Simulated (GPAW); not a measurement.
## BaF2 (Frankdicksonite, Fm-3m): the F K absorption edge

Aim: the near-edge shape at the F K edge of BaF2 (Frankdicksonite, Fm-3m), and what the core hole does to it.

Program: GPAW 26.7.0. Level of theory: X-ray absorption from dipole matrix elements to empty bands, plane-wave PAW PBE. Results are calculated unless marked as measured.

## (1) Starting point

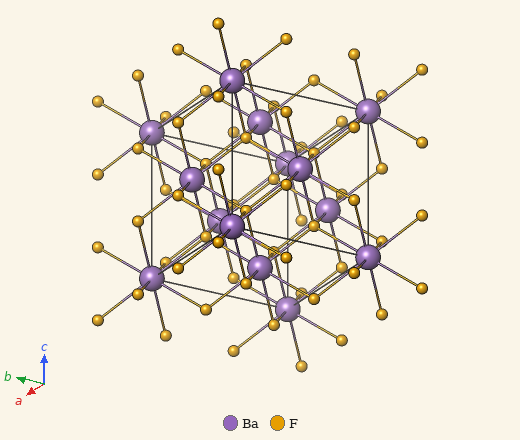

The cell as given, from a free direction (barium purple, fluorine orange). This picture shows the conventional cell, with its axes. Some periodic images of atoms are drawn too.

As a file:

```cif
data_structure
_symmetry_space_group_name_H-M 'P 1'
_symmetry_Int_Tables_number 1
_cell_length_a 4.3841
_cell_length_b 4.3841
_cell_length_c 4.3841
_cell_angle_alpha 60.000
_cell_angle_beta 60.000
_cell_angle_gamma 60.000
_cell_volume 59.58
loop_
_atom_site_label
_atom_site_type_symbol
_atom_site_fract_x
_atom_site_fract_y
_atom_site_fract_z
_atom_site_occupancy
Ba1 Ba 0.00000 0.00000 0.00000 1
F2 F 0.75000 0.75000 0.75000 1
F3 F 0.25000 0.25000 0.25000 1
```

## (2) Ground state of the crystal

The ground state comes first: it tells whether the system has a gap, which decides how the excited electron is treated.

File scf.py:

```python
import numpy as np
from ase import Atoms
from ase.parallel import parprint, paropen
from gpaw import GPAW, PW, FermiDirac, Mixer, MixerDif, setup_paths
from gpaw.test import gen
setup_paths.insert(0, '.')
gen('F', name='nch1s', xcname='PBE', corehole=(1, 0, 0), write_xml=True)
from gpaw.mpi import world
world.barrier()

atoms = Atoms('BaF2',
    cell=[[0, 3.10005, 3.10005],
     [3.10005, 0, 3.10005],
     [3.10005, 3.10005, 0]],
    scaled_positions=[[0, 0, 0],
     [0.75, 0.75, 0.75],
     [0.25, 0.25, 0.25]],
    pbc=True)
atoms.calc = calc = GPAW(legacy_gpaw=True, mode=PW(500), xc='PBE', setups={1: 'nch1s'},
    kpts={'size': (7, 7, 7), 'gamma': True}, occupations=FermiDirac(0.05),
    charge=0, mixer=Mixer(0.1, 5, 50), maxiter=150,
    convergence={'density': 0.0001}, txt='scf.txt')
energy = atoms.get_potential_energy() + calc.get_reference_energy()
ef = calc.get_fermi_level()
out = dict(energy=energy, fermi=ef, forces=atoms.get_forces().tolist())
parprint(f'all-electron energy {energy:.4f} eV, Fermi level {ef:.4f} eV')
ev = np.array([[calc.get_eigenvalues(k, s) for k in range(len(calc.get_ibz_k_points()))] for s in range(calc.get_number_of_spins())])
out['homo'], out['lumo'], out['counts'] = ev[ev < ef].max(), ev[ev > ef].min(), sorted(set((ev < ef).sum((0, 2)).tolist()))
out['filled'] = (ev[:, 0] < ef).sum(1).tolist()
import json
with paropen('out.json', 'w') as f:
    json.dump(out, f)
```

The run is started by

```console
OMP_NUM_THREADS=1 mpirun -n 4 gpaw python scf.py
```

Numbers of over 12 decimals in the logs are rounded to 6 here.

The program printed:

```text
Input parameters:
  convergence: {density: 0.0001}
  kpts: {gamma: True,
         size: (7, 7, 7)}
  maxiter: 150
  mixer: {backend: pulay,
          beta: 0.1,
          method: separate,
          nmaxold: 5,
          weight: 50}
  mode: {ecut: 500.0,
         name: pw}
  occupations: {fixmagmom: False,
                name: fermi-dirac,
                width: 0.05}
  setups: {1: nch1s}
  xc: PBE

Initialize ...

[... PAW data sets ...]

Reference energy: -226706.004222  # eV

Spin-paired calculation

[... convergence settings ...]
Symmetries present (total): 24
  [... symmetry matrices ...]

343 k-points: 7 x 7 x 7 Monkhorst-Pack grid
20 k-points in the irreducible part of the Brillouin zone
       k-points in crystal coordinates                weights
   0:     0.00000000    0.00000000    0.00000000          1/343
   1:     0.14285714    0.14285714    0.00000000          6/343
   2:     0.14285714    0.14285714    0.14285714          8/343
   3:     0.28571429    0.14285714    0.14285714         12/343
   4:     0.28571429    0.28571429    0.00000000          6/343
   5:     0.28571429    0.28571429    0.14285714         24/343
   6:     0.28571429    0.28571429    0.28571429          8/343
   7:     0.42857143   -0.28571429   -0.28571429         12/343
   8:     0.42857143    0.28571429   -0.42857143         48/343
   9:     0.42857143    0.28571429   -0.28571429         24/343
          ...
  19:     0.42857143    0.42857143    0.42857143          8/343

Wave functions: Plane wave expansion
  Cutoff energy: 500.000 eV
  Number of coefficients (min, max): 1459, 1532
  Pulay-stress correction: 0.000000 eV/Ang^3 (de/decut=0.000000)
  Using FFTW library
  Wavefunction extrapolation:
    Improved wavefunction reuse through dual PAW basis

Occupation numbers: Fermi-Dirac:
  width: 0.0500  # eV

Eigensolver
   Davidson(niter=2)

Densities:
  Coarse grid: 24*24*24 grid
  Fine grid: 48*48*48 grid
  Total Charge: 0.000000

Density mixing:
  Method: separate
  Backend: pulay
  Linear mixing parameter: 0.1
  old densities: 5
  Width of damping distribution: 1.1
  Damping of long wavelength oscillations: 50

[... Hamiltonian set-up ...]
Number of atoms: 3
Number of atomic orbitals: 13
Number of bands in calculation: 13
Number of valence electrons: 24
Bands to converge: occupied

... initialized

Initializing position-dependent things.

Density initialized from atomic densities
Creating initial wave functions:
  13 bands from LCAO basis set

                     F

            F

       Ba

Atomic positions and initial magnetic moments

Positions:
   0 Ba     0.000000    0.000000    0.000000    ( 0.0000,  0.0000,  0.0000)
   1 F      4.650075    4.650075    4.650075    ( 0.0000,  0.0000,  0.0000)
   2 F      1.550025    1.550025    1.550025    ( 0.0000,  0.0000,  0.0000)

Unit cell:
           periodic     x           y           z      points  spacing
  1. axis:    yes    0.000000    3.100050    3.100050    24     0.1492
  2. axis:    yes    3.100050    0.000000    3.100050    24     0.1492
  3. axis:    yes    3.100050    3.100050    0.000000    24     0.1492

  Lengths:   4.384133   4.384133   4.384133
  Angles:   60.000000  60.000000  60.000000

Effective grid spacing dv^(1/3) = 0.1627

iter:   1   -17.632328
iter:   2   -17.166578   -0.83  -1.13
iter:   3   -16.745242   -0.47  -1.23
iter:   4   -16.864692   -0.96  -1.43
iter:   5   -16.797664   -1.32  -1.72
iter:   6   -16.796869   -3.52  -2.47
iter:   7   -16.799815c  -2.61  -2.71
iter:   8   -16.797888c  -2.43  -2.48
iter:   9   -16.797671c  -3.87  -2.71
iter:  10   -16.796870c  -4.68  -2.70
iter:  11   -16.797112c  -5.49  -2.82
iter:  12   -16.796367c  -2.93  -2.78
iter:  13   -16.796358c  -4.36  -3.05
iter:  14   -16.796460c  -3.41  -3.07
iter:  15   -16.796187c  -4.46  -3.15
iter:  16   -16.796193c  -4.81  -3.96
iter:  17   -16.796189c  -6.76  -4.10c
iter:  18   -16.796190c  -6.81  -4.37c
iter:  19   -16.796191c  -5.61  -4.30c
iter:  20   -16.796192c  -6.38  -4.26c
iter:  21   -16.796189c  -6.24  -4.13c
iter:  22   -16.796189c  -6.54  -4.73c
iter:  23   -16.796190c  -7.05  -5.15c
iter:  24   -16.796190c  -7.14  -4.71c
iter:  25   -16.796189c  -6.82  -4.50c
iter:  26   -16.796189c  -7.70c -5.30c

Converged after 26 iterations.

Dipole moment: (-0.000000, -0.000000, -0.000000) |e|*Ang

Energy contributions relative to reference atoms: (reference = -226706.004222)

Kinetic:        +20.621170
Potential:      -19.461186
External:        +0.000000
XC:             -18.373319
Entropy (-ST):   -0.000000
Local:           +0.417145
SIC:             +0.000000
--------------------------
Free energy:    -16.796189
Extrapolated:   -16.796189

Showing only first 2 kpts
 Kpt  Band  Eigenvalues  Occupancy
  0    10      1.76472    2.00000
  0    11      1.76472    2.00000
  0    12      8.62568    0.00000

  1    10      1.78993    2.00000
  1    11      1.79015    2.00000
  1    12      9.21766    0.00000

Fermi level: 3.81721

Gap: 6.801 eV
Transition (v -> c):
  (s=0, k=11, n=11, [0.43, 0.29, 0.14]) -> (s=0, k=0, n=12, [0.00, 0.00, 0.00])
Direct/indirect transitions are different
Direct gap: 6.861 eV
Transition at: (s=0, k=0, n=11, [0.00, 0.00, 0.00])

Forces in eV/Ang:
  0 Ba    0.00000   -0.00000   -0.00000
  1 F     0.00000   -0.00000    0.00000
  2 F     0.00000    0.00000    0.00000
Scalar-relativistic atomic PBE calculation for F (Fluorine, Z=9)
Core hole in 1s state (1s occupation: 2.0)
300 radial gridpoints.
|------------------------------------------------|
|------------------------------------------------|
[... the atom generator's iteration count ...]

Energy contributions:
-------------------------
Kinetic:      +99.650231
XC:           -10.213739
Potential:   -189.177126
-------------------------
Total:        -99.740635

state      eigenvalue         ekin         rmax
-----------------------------------------------
1s^2.0 :   -24.376589    37.227293        0.114
2s^2.0 :    -1.098729     4.184364        0.764
2p^5.0 :    -0.408283     3.365383        0.707
-----------------------------------------------
(units: Bohr and Hartree)

Generating PAW setup
Kinetic energy of the core from tauc = 74.529793
Cutoffs:
rc(s)=1.200
rc(p)=1.200
rc(d)=1.200
rc(vbar)=1.080
rc(comp)=1.200
rc(nct)=1.200

Kinetic energy of the core states: 74.454586
Charge: 0.0
Core electrons: 2.0
Valence electrons: 7.0
Pseudo-core charge: 0.000368
Shape function alpha=6.944
Pseudo-electron charge 6.025586
state    eigenvalue         norm
--------------------------------
2s(2) :    -1.098729     1.064204
*s    :    -0.098729
2p(5) :    -0.408283     0.779362
*p    :     0.591717
*d    :     0.000000
--------------------------------

Diagonalizing with gridspacing h=0.050

state   all-electron     PAW
-------------------------------
2s:      -1.098729    -1.100423
2p:      -0.408283    -0.410405
*d:                    0.052031
*f:                    0.079032
-------------------------------
all-electron energy -226722.8004 eV, Fermi level 3.8172 eV
```

The job ended after 6.9 s (4 MPI ranks of Arm Neoverse V2, shared host; peak memory 0.18 GiB; 27 s of CPU time).

The mesh shows a gap of 6.80 eV, so the hole is first treated in a charged cell, without the excited electron.

## (3) Spectrum without a core hole, F atom 2

This cheap baseline ignores the attraction of the hole: it shows the absorber's empty states as they are in the ground state. The data set with a hole of occupation 0 only carries the core orbital.

The absorber has 4 Ba at 2.68 Å (tetrahedral, site symmetry -43m).

File xas.py:

```python
import numpy as np
from ase import Atoms
from ase.parallel import parprint, paropen
from gpaw import GPAW, PW, FermiDirac, Mixer, MixerDif, setup_paths
from gpaw.test import gen
setup_paths.insert(0, '.')
gen('F', name='nch1s', xcname='PBE', corehole=(1, 0, 0), write_xml=True)
from gpaw.mpi import world
world.barrier()

atoms = Atoms('BaF2',
    cell=[[0, 3.10005, 3.10005],
     [3.10005, 0, 3.10005],
     [3.10005, 3.10005, 0]],
    scaled_positions=[[0, 0, 0],
     [0.75, 0.75, 0.75],
     [0.25, 0.25, 0.25]],
    pbc=True)
atoms.calc = calc = GPAW(legacy_gpaw=True, mode=PW(500), xc='PBE', setups={1: 'nch1s'},
    kpts={'size': (7, 7, 7), 'gamma': True}, occupations=FermiDirac(0.02),
    charge=0, mixer=Mixer(0.1, 5, 50), maxiter=150,
    convergence={'density': 0.0001}, txt='scf.txt')
energy = atoms.get_potential_energy() + calc.get_reference_energy()
ef = calc.get_fermi_level()
out = dict(energy=energy, fermi=ef, forces=atoms.get_forces().tolist())
parprint(f'all-electron energy {energy:.4f} eV, Fermi level {ef:.4f} eV')
ev = np.array([[calc.get_eigenvalues(k, s) for k in range(len(calc.get_ibz_k_points()))] for s in range(calc.get_number_of_spins())])
out['homo'], out['lumo'], out['counts'] = ev[ev < ef].max(), ev[ev > ef].min(), sorted(set((ev < ef).sum((0, 2)).tolist()))
out['filled'] = (ev[:, 0] < ef).sum(1).tolist()

from ase.units import Ha
from gpaw.xas import dipole_matrix_elements
nb = int(calc.get_number_of_electrons() / 2) + 39
top = nb
nscf = calc.fixed_density(kpts={'size': (4, 4, 4), 'gamma': True},
    convergence={'eigenstates': 1.0}, txt='nscf.txt')
nscf.diagonalize_full_hamiltonian(nbands=nb)
cell = atoms.cell.array
ops = [cell.T @ U.T @ np.linalg.inv(cell.T) for U in nscf.wfs.kd.symmetry.op_scc]
filled = [12]  # bands filled in the ground state, by spin
E = np.arange(-25, 34, 0.1)
fwhm = np.interp(E, [4, 25], [0.9, 3.5])
Y, X, zero, highest = 0, 0, 1e9, 1e9
for spin in range(nscf.get_number_of_spins()):
    wfs = nscf.wfs
    A = dipole_matrix_elements(wfs.setups[1])
    eps = np.zeros((wfs.kd.nibzkpts, nb))
    d = np.zeros((3, A.shape[1], wfs.kd.nibzkpts, nb), complex)
    for kpt in wfs.kpt_u:
        if kpt.s == spin and 1 in kpt.P_ani:
            eps[kpt.k] = kpt.eps_n * Ha
            d[:, :, kpt.k] = (kpt.weight * wfs.nspins / 2) ** 0.5 * np.inner(A, kpt.P_ani[1])
    world.sum(eps)
    world.sum(d)
    T = np.einsum('amkn,bmkn->abkn', d, d.conj()).real
    T = sum(np.einsum('ai,ijkn,bj->abkn', R, T, R) for R in ops) / len(ops)
    empty = np.ones_like(eps, bool) & (np.arange(nb) >= filled[spin])
    zero, highest = min(zero, eps[empty].min()), min(highest, eps[:, top - 1].min())
    lines = [(eps, T, empty)] if spin == 0 else lines + [(eps, T, empty)]
for eps, T, empty in lines:
    f = np.einsum('aakn->akn', T).reshape(3, -1)
    x = eps.ravel() - zero
    w = np.interp(x, E, fwhm) / 2.35482
    g = np.exp(-0.5 * ((E[:, None] - x) / w) ** 2) / (w * (2 * np.pi) ** 0.5)
    Y = Y + (f * empty.ravel()) @ g.T
    X = X + (f * ~empty.ravel()) @ g.T
out.update(E=E.round(2).tolist(), xas=Y.tolist(), xes=X.tolist(), zero=zero, valid=highest - zero, nk=len(eps), nb=nb)
for i in range(0, len(E), 10):
    parprint(f'{E[i]:7.2f}', *(f'{v:10.3e}' for v in Y[:, i]))
import json
with paropen('out.json', 'w') as f:
    json.dump(out, f)
```

The run is started by

```console
OMP_NUM_THREADS=1 mpirun -n 4 gpaw python xas.py
```

The program printed:

```text
Input parameters:
  convergence: {density: 0.0001}
  kpts: {gamma: True,
         size: (7, 7, 7)}
  maxiter: 150
  mixer: {backend: pulay,
          beta: 0.1,
          method: separate,
          nmaxold: 5,
          weight: 50}
  mode: {ecut: 500.0,
         name: pw}
  occupations: {fixmagmom: False,
                name: fermi-dirac,
                width: 0.02}
  setups: {1: nch1s}
  xc: PBE

Initialize ...

[...]
*p    :     0.591717
*d    :     0.000000
--------------------------------

Diagonalizing with gridspacing h=0.050

state   all-electron     PAW
-------------------------------
2s:      -1.098729    -1.100423
2p:      -0.408283    -0.410405
*d:                    0.052031
*f:                    0.079032
-------------------------------
all-electron energy -226722.8004 eV, Fermi level 3.8172 eV
[...]
32.00  4.342e-05  4.342e-05  4.342e-05
  33.00  3.364e-05  3.364e-05  3.364e-05
[key lines of the parts left out:]
Converged after 26 iterations.
Dipole moment: (-0.000000, -0.000000, -0.000000) |e|*Ang
Free energy:    -16.796189
Fermi level: 3.81721
```

The job ended after 25 s (4 MPI ranks; peak memory 0.39 GiB).

The F K spectrum, F atom 2, no core hole (energy from the lowest empty level; intensity scaled to a mean of 1 over the first 20 eV):

```csv
E (eV),intensity
-2.0,0.00
-0.5,0.01
1.0,1.41
2.5,1.07
4.0,1.19
5.5,1.43
7.0,0.93
8.5,0.96
10.0,0.84
11.5,0.58
13.0,0.86
14.5,1.01
16.0,0.68
17.5,1.00
19.0,1.24
20.5,0.74
22.0,0.51
23.5,0.66
25.0,0.92
26.5,0.94
28.0,0.93
29.5,1.13
31.0,1.16
```

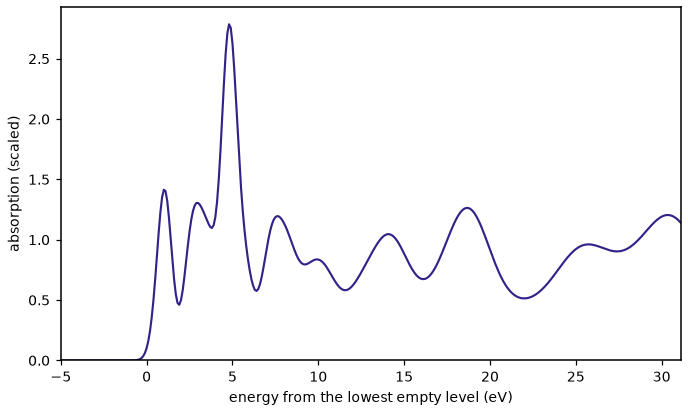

The F K edge, F atom 2, no core hole: main maxima at 1.0, 3.0 and 4.8 eV.

Main maxima below 24 eV (height): 1.0 eV (1.41), 3.0 eV (1.31), 4.8 eV (2.79), 7.6 eV (1.20), 14.1 eV (1.05) and 18.7 eV (1.26). A K edge sees empty p states on the absorber.

The same matrix elements for filled bands give the F K emission of F atom 2 (ground-state approximation; energy from the lowest empty level, largest value 1):

```csv
E (eV),emission
-24.0,0.00
-22.5,0.00
-21.0,0.00
-19.5,0.00
-18.0,0.00
-16.5,0.00
-15.0,0.02
-13.5,0.00
-12.0,0.00
-10.5,0.00
-9.0,0.01
-7.5,0.91
-6.0,0.03
-4.5,0.00
-3.0,0.00
-1.5,0.00
0.0,0.00
1.5,0.00
3.0,0.00
```

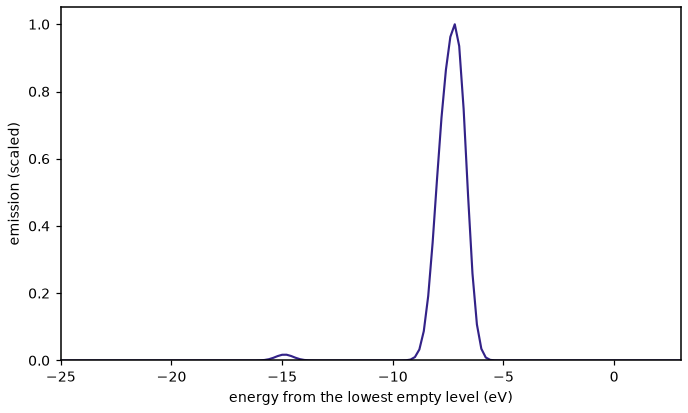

X-ray emission from the filled bands.

Emission maxima: -7.2 eV (1.00).

## (4) Reference energy of the supercell

The photon energy needs a difference of total energies, so the cell and mesh of the coming hole run are first run without a hole.

scf.py: that of step 2 with these lines changed.

```diff
@@ -10,12 +10,27 @@
 
-atoms = Atoms('BaF2',
-    cell=[[0, 3.10005, 3.10005],
-     [3.10005, 0, 3.10005],
-     [3.10005, 3.10005, 0]],
+atoms = Atoms('Ba6F12',
+    cell=[[3.10005, 6.2001, 3.10005],
+     [3.10005, -6.2001, 3.10005],
+     [3.10005, -3.10005, -6.2001]],
     scaled_positions=[[0, 0, 0],
-     [0.75, 0.75, 0.75],
-     [0.25, 0.25, 0.25]],
+     [0.66666667, 0, 0.33333333],
+     [0.5, 0.5, 0],
+     [0.33333333, 0, 0.66666667],
+     [0.16666667, 0.5, 0.33333333],
+     [0.83333333, 0.5, 0.66666667],
+     [0.125, 0.375, 0],
+     [0.79166667, 0.375, 0.33333333],
+     [0.625, 0.875, 0],
+     [0.45833333, 0.375, 0.66666667],
+     [0.29166667, 0.875, 0.33333333],
+     [0.95833333, 0.875, 0.66666667],
+     [0.375, 0.125, 0],
+     [0.04166667, 0.125, 0.33333333],
+     [0.875, 0.625, 0],
+     [0.70833333, 0.125, 0.66666667],
+     [0.54166667, 0.625, 0.33333333],
+     [0.20833333, 0.625, 0.66666667]],
     pbc=True)
-atoms.calc = calc = GPAW(legacy_gpaw=True, mode=PW(500), xc='PBE', setups={1: 'nch1s'},
-    kpts={'size': (7, 7, 7), 'gamma': True}, occupations=FermiDirac(0.05),
+atoms.calc = calc = GPAW(legacy_gpaw=True, mode=PW(500), xc='PBE', setups={6: 'nch1s'},
+    kpts={'size': (2, 2, 2), 'gamma': True}, occupations=FermiDirac(0.02),
     charge=0, mixer=Mixer(0.1, 5, 50), maxiter=150,
```

The run is started by

```console
OMP_NUM_THREADS=1 mpirun -n 4 gpaw python scf.py
```

The program printed:

```text
Input parameters:
  convergence: {density: 0.0001}
  kpts: {gamma: True,
         size: (2, 2, 2)}
  maxiter: 150
  mixer: {backend: pulay,
          beta: 0.1,
          method: separate,
          nmaxold: 5,
          weight: 50}
  mode: {ecut: 500.0,
         name: pw}
  occupations: {fixmagmom: False,
                name: fermi-dirac,
                width: 0.02}
  setups: {6: nch1s}
  xc: PBE

Initialize ...

[...]
2s(2) :    -1.098729     1.064204
*s    :    -0.098729
2p(5) :    -0.408283     0.779362
*p    :     0.591717
*d    :     0.000000
--------------------------------

Diagonalizing with gridspacing h=0.050

state   all-electron     PAW
-------------------------------
2s:      -1.098729    -1.100423
2p:      -0.408283    -0.410405
*d:                    0.052031
*f:                    0.079032
-------------------------------
all-electron energy -1360336.8542 eV, Fermi level 3.8136 eV
[key lines of the parts left out:]
Converged after 19 iterations.
Dipole moment: (0.000000, 0.000000, 0.000000) |e|*Ang
Free energy:   -100.829588
Fermi level: 3.81357
```

Run time: 44 s. Hardware: 4 MPI ranks; peak memory 0.29 GiB.

Reference energy: -1360336.854 eV with the cores included.

(Continued in part 2 of 2.)

[Banner, clock and machine lines of the logs are left out without a mark of their own.]

[Logs are printed without paths, hosts, clocks, repeated set-up lines and the standing remarks that a program may print on its own settings, such as how far it seeks lower states.]

[Hosts, paths, dates, database ids (printed as entryN), source tags and the programs' standing remarks are cut or masked in the printed files.]

[Lists of maxima count a maximum above −3 eV only where it reaches 4 % of the highest in the window and stands out from its surroundings by 2 % of it (1.5 % where it reaches 55 %); shoulders and weaker maxima are passed over, and of the rest the first, up to two pre-edge ones and the few strongest are named.]
